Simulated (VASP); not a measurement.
# The crystal structure of NaNiO₂

NaNiO₂, monoclinic, space group C2/m (No. 12); a = 5.326 Å, b = 2.828 Å, c = 5.539 Å and β = 110.8°. The picture shows the structure after relaxing cell and atoms with r²SCAN in VASP.

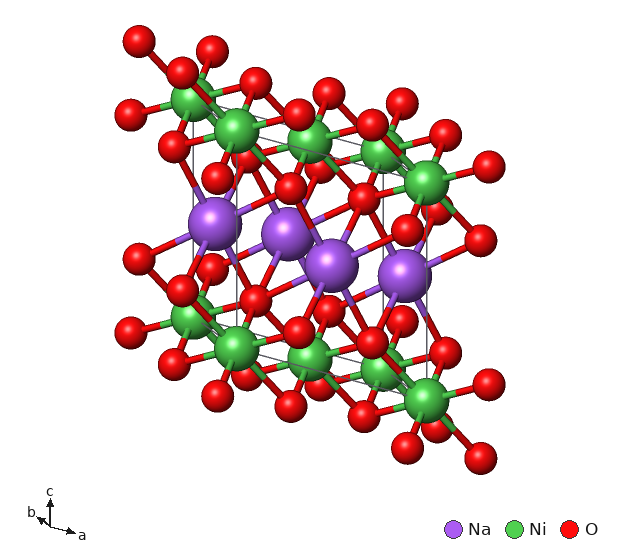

Thin lines mark the conventional cell. Atoms beyond the cell are drawn where they complete the neighbours of those inside.

**How many O atoms surround each Na, and how far away?** Six O, 2.30–2.34 Å away.

**By how many O atoms is Ni surrounded, and in which shape?** Six O, at the corners of a distorted octahedron, four at 1.90 Å and two at 2.16 Å.

**And seen from O: to which atoms is it bound?** To three Na and three Ni.

Run time: 18 min on 8 MPI ranks of AMD EPYC 9R14 (Zen 4), shared host (VASP, cell relaxation, r2SCAN, spin-polarised, NaNiO2, 4 atoms, k-mesh 11×11×5, cutoff 520 eV).
